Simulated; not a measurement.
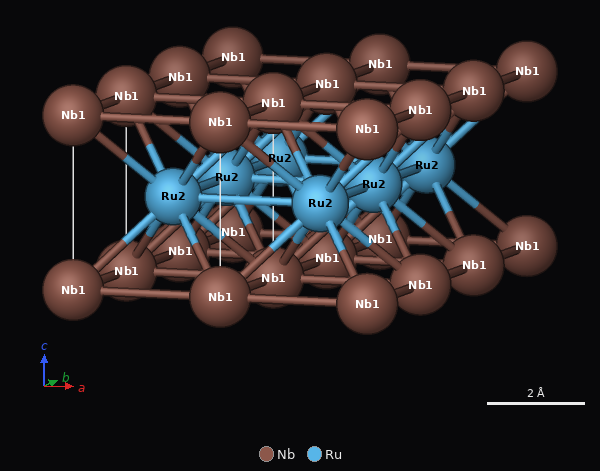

Fig. 1: The input geometry (ball-and-stick view of the cell of the calculation, repeated 2 × 3 × 1, seen slightly off an axis; atoms are numbered from 1 in the order of the input). An atom can appear more than once, as a periodic image.

**Single-point calculation, with input and output: NbRu**

The run: single-point calculation of NbRu (P4/mmm, 2 atoms in the cell). Method and program: DFT r2SCAN, scalar-relativistic, plane waves, PAW, no spin polarisation.

The structure derives from an entry of the Crystallography Open Database. It belongs to a series of runs on one base structure; here: strain +0.080 along x and y, +0.080 along z, atoms carried along. Figures and captions count atoms from 1; the log counts them from 0 in places.

## Input
```yaml
crystal:
  lattice:
    - [3.24, 0.0, 0.0]
    - [0.0, 3.24, 0.0]
    - [0.0, 0.0, 3.6504]
  atoms:
    - { symbol: Nb, position: [0.0, 0.0, 0.0] }
    - { symbol: Ru, position: [0.5, 0.5, 0.5] }
basis:
  ecutwfc: 500
kpoints:
  mp_grid: { grid: [16, 16, 14] }
hamiltonian:
  xc: r2scan
scf:
  occupations: { method: gaussian, width: 0.15 }
output:
  forces: true
  stress: true
  eigenvalues: true
  write_density: true
  write_potential: true
  elf: true
  volumetric_format: npy
```

Command:
```bash
dft run input.yaml --threads 1 --pin off --max-ram 2560MiB --backend cpu --events-out ev --progress --plain --runs-dir out
```

## Log
```
Engine: dft, x86_64-unknown-linux-gnu
Pseudopotentials: kind: paw
Pseudopotential: Nb, paw, valence charge 13, recommended cutoff 500 eV (meta_gga), Nb.paw
Pseudopotential: Ru, paw, valence charge 16, recommended cutoff 500 eV (meta_gga), Ru.paw
Functional definition: r2SCAN
  parameter k0 = 0.174
  parameter k1 = 0.065
  parameter a1 = 4.9479
  exchange = r2scan_x(k0 = k0, k1 = k1, a1 = a1)
  correlation = r2scan_c
Crystal: 2 atoms, lattice volume = 38.320 Å³
Basis set: ecut = 500 eV, 969 PW (Γ), exchange–correlation on 96×96×108 points (64 copies of the dense FFT grid, shifted against one another)
Bands: 19, of which v1, the nominal top of the filled ones, is band 15 counted from 1 (14 counted from 0)
Symmetry: 16 space group operations
Space group: P4/mmm (ITA 123), of the structure as read, at distance tolerance 3.4e-5 Å
k-points: 360 of 3584
Non-local potential: Nb, projectors of the file, l = 0: 3, l = 1: 2, l = 2: 2, l = 3: 1
Non-local potential: Ru, projectors of the file, l = 0: 3, l = 1: 2, l = 2: 2, l = 3: 1
PAW form: soft (Blöchl's): semilocal exchange-correlation on the pseudo side does not see the compensation charge
PAW frozen core: Nb, regenerated for the run's functional (the file was generated under x = pbe(κ = 0.804, μ = 0.2195149727645171), c = pbe(β = 0.06672455060314922))
PAW frozen core: Ru, regenerated for the run's functional (the file was generated under x = pbe(κ = 0.804, μ = 0.2195149727645171), c = pbe(β = 0.06672455060314922))
PAW one-centre angular grid: Nb, 590 points (default); XC on 160 Gauss nodes
PAW one-centre angular grid: Ru, 590 points (default); XC on 160 Gauss nodes
Initial density: superposition of atomic densities (neutral atoms: chi_scale 0, normalization atom), corrected by the library's trained network
Initial wavefunctions: pseudopotential atomic-orbital guess
Functional: x = r2scan, c = r2scan; τ floored in thin density (d = 2e-4 eV/Å³)
SCF iter   1: F=—  HF=-10454.043172 eV  |F-HF|=—  |Δ(HF+E_count)|=         —  Δρ=2.27e-2  dr2=4.32e-1  dr2_τ=4.10e-2  ethr=1.77e-3  ⟨swp⟩=4.3  Hψ=27112  notcnv=0
preconditioner: auto → Kerker (q_TF=auto, 2.604 Å⁻¹)  [metal: Δε(μ)=0.001 eV  Ē_g=4.321 eV  σ=0.150 eV  W_gap=0.00  n_scr=14 (ndim 8)  ℏωp=21.6 eV  f_vac=0.000  D(μ)=2.49/eV (n_scr^D=26)]
SCF iter   2: F=—  HF=-10454.029334 eV  |F-HF|=—  |Δ(HF+E_count)|=   1.38e-2  Δρ=2.16e-2  dr2=2.87e-1  dr2_τ=6.14e-2  ethr=1.49e-3  ⟨swp⟩=2.0  Hψ=11026  notcnv=0  defer=16
SCF iter   3: F=—  HF=-10454.012177 eV  |F-HF|=—  |Δ(HF+E_count)|=   1.72e-2  Δρ=5.21e-3  dr2=1.06e-2  dr2_τ=2.34e-4  ethr=9.89e-4  ⟨swp⟩=1.5  Hψ=7082  notcnv=0  defer=16
SCF iter   4: F=—  HF=-10454.011045 eV  |F-HF|=—  |Δ(HF+E_count)|=   1.13e-3  Δρ=1.02e-3  dr2=2.25e-4  dr2_τ=4.97e-5  ethr=3.67e-5  ⟨swp⟩=2.8  Hψ=12406  notcnv=0  defer=16
SCF iter   5: F=—  HF=-10454.011178 eV  |F-HF|=—  |Δ(HF+E_count)|=   1.33e-4  Δρ=5.61e-4  dr2=1.52e-4  dr2_τ=3.26e-5  ethr=7.76e-7  ⟨swp⟩=2.0  Hψ=11801  notcnv=0  defer=16
SCF iter   6: F=—  HF=-10454.011161 eV  |F-HF|=—  |Δ(HF+E_count)|=   1.69e-5  Δρ=1.57e-4  dr2=1.25e-5  dr2_τ=5.33e-7  ethr=5.26e-7  ⟨swp⟩=2.5  Hψ=11338  notcnv=0  defer=16
SCF iter   7: F=—  HF=-10454.011159 eV  |F-HF|=—  |Δ(HF+E_count)|=   1.82e-6  Δρ=2.28e-5  dr2=3.35e-7  dr2_τ=1.65e-8  ethr=4.30e-8  ⟨swp⟩=2.2  Hψ=10131  notcnv=0  defer=16
SCF iter   8: F=-10454.011159 eV  HF=-10454.011159 eV  |F-HF|=2.94e-9  |Δ(HF+E_count)|=   1.98e-8  Δρ=4.76e-6  dr2=1.00e-8  dr2_τ=1.52e-9  ethr=3.45e-10  ⟨swp⟩=8.6  Hψ=43033  notcnv=0
the search or the solves at the SCF's close seem to have found levels that the self-consistency loop had missed (the run counts 1). By its estimate they hold under 1e-12 electrons; where the run keeps them, the occupations were computed again with them
SCF 1 converged in 8 iterations: F = -10454.011159 eV  dr2 = 1.00e-8
  greatest PAW one-centre occupation: 1.000 electrons in one spin orbital (limit 2), on the Nb atom at site 0 (counted from 0), in its partial waves of l = 0
```

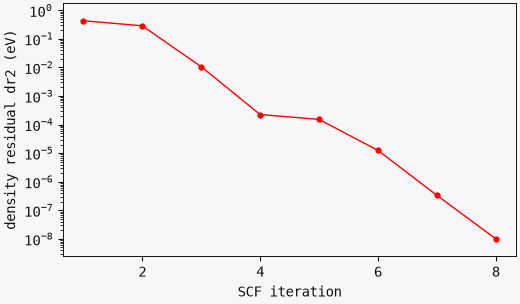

Fig. 2: Convergence of the self-consistent field: density residual dr2 against the SCF iteration. The residual falls at every step.

```
SCF converged after 8 iterations
Free energy (F): -10454.011159 eV
Harris-Foulkes:  -10454.011159 eV  (|F-HF|=2.94e-9)
Internal energy: -10453.981507 eV  (E = F + TS)
E sigma→0 (E₀):  -10453.996333 eV
Entropy (-TS):   -0.029652 eV (-14.826 meV/atom)
Fermi energy:    16.402825 eV
--- Per-component energies (eV) ---
  E_band       = -283.498697
  E_kinetic    = 894.357164
  E_local      = -2368.768838  (includes V_loc(G=0)·N_el)
  E_nonlocal   = 460.749822
  E_hartree    = 764.148455
  E_xc         = -348.820278
  E_vxc        = -496.022096  (∫ρ·V_xc dr)
  E_paw        = -6568.199058  (= ΣΔE_a)
  E_vpaw       = -335.393738  (= ΣTr[D̂ρ^β])
  E_aug_tail   = 0.000093  (compensation charges beyond the density's cutoff)
  E_vtau       = 33.284583  (kinetic-family band-sum trace: ∫τ·v_τ [+ j·A + Jᵃ·Aᵃ] dr)
  E_ewald      = -3286.945481
  E_core_change = -0.503386  (= ΣΔE_core)
  E_smearing   = -0.029652  (= −TS)
  E_closure    = -0.000000  (closes the sum)
  Σ components = -10454.011159   (vs F -10454.011159, Δ=0.00e0)
--- Forces (eV/Å), atoms counted from 1 ---
  atom   1  Nb     0.00000000     0.00000000     0.00000000
  atom   2  Ru     0.00000000    -0.00000000    -0.00000000
  max |Σ_I F_I| component: 9.63e-29 eV/Å
--- Stress (GPa, compression-positive) ---
      -31.260232      -0.000000       0.000000
       -0.000000     -31.260232      -0.000000
        0.000000      -0.000000     -32.294248
  P = ⅓ Tr σ = -31.6049 GPa (-316.049 kbar)
--- Band table (eV; the first three rows and the last of 360) ---
  k-point 0: bands = ["-58.3772", "-41.2084", "-27.5400", "-27.5316", "-27.5316", "-16.4026", "-16.2999", "-16.2999", "9.4467", "11.9460", "12.1263", "14.5334", "14.5334", "15.2677", "16.7013", "17.8067", "19.2851", "19.3596", "19.3596"]
  k-point 1: bands = ["-58.3772", "-41.2082", "-27.5407", "-27.5314", "-27.5314", "-16.4078", "-16.2999", "-16.2999", "9.5273", "11.9940", "12.1662", "14.5469", "14.5469", "15.2878", "16.6208", "17.7908", "19.2037", "19.2037", "19.2489"]
  k-point 2: bands = ["-58.3770", "-41.2078", "-27.5429", "-27.5310", "-27.5310", "-16.4224", "-16.3001", "-16.3001", "9.7648", "12.1295", "12.2850", "14.5880", "14.5880", "15.3461", "16.3907", "17.7330", "18.8066", "18.8066", "19.1460"]
  k-point 359: bands = ["-58.3655", "-41.1550", "-27.6059", "-27.6059", "-27.5423", "-16.5643", "-16.5643", "-16.4414", "13.2709", "13.6403", "13.6403", "13.8313", "14.3071", "14.3071", "16.2114", "16.8284", "18.9651", "19.7544", "23.1611"]
```

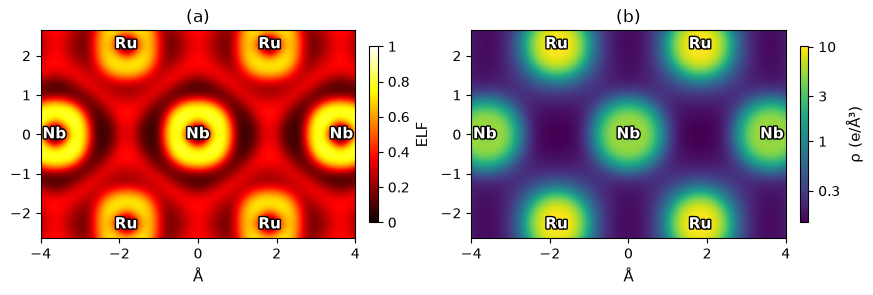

Fig. 3: (a) ELF; (b) valence pseudo-density on the (110) plane of the conventional cell. Atoms in the plane: Nb and Ru. Nb–Ru (2.93 Å): ρ is about 0.26 e/Å³ halfway; the ELF is about 0.30 at the midpoint; no shared electron pair. Away from the nuclei the density in this plane falls to 0.14 e/Å³ at its lowest. The strong features right at Nb and Ru lie inside the PAW spheres (semicore, d or f shells) and say nothing about bonding. Core electrons are frozen (PAW), so the fields are smoothed inside the atomic spheres.

## Summary

| quantity | value |
| --- | --- |
| outcome | converged |
| space group (tolerance 0.01 Å) | P4/mmm (123) |
| electrons treated | 29 |
| free energy | −10454.0112 eV |
| Fermi energy | 16.403 eV |
| gap on the k-point mesh | none (metallic) |
| pressure | −31.60 GPa |
| largest force (length of the vector) | under 0.001 eV/Å |
| hardware | 1 thread of Oxide Virtual Turin-like (Zen 5), 32 GiB of memory available, shared host |
| wall time | 40 s |
| peak memory | 0.61 GiB |

## Remarks

The cell is under a tension of 32 GPa at this level, so it is not at its equilibrium volume.
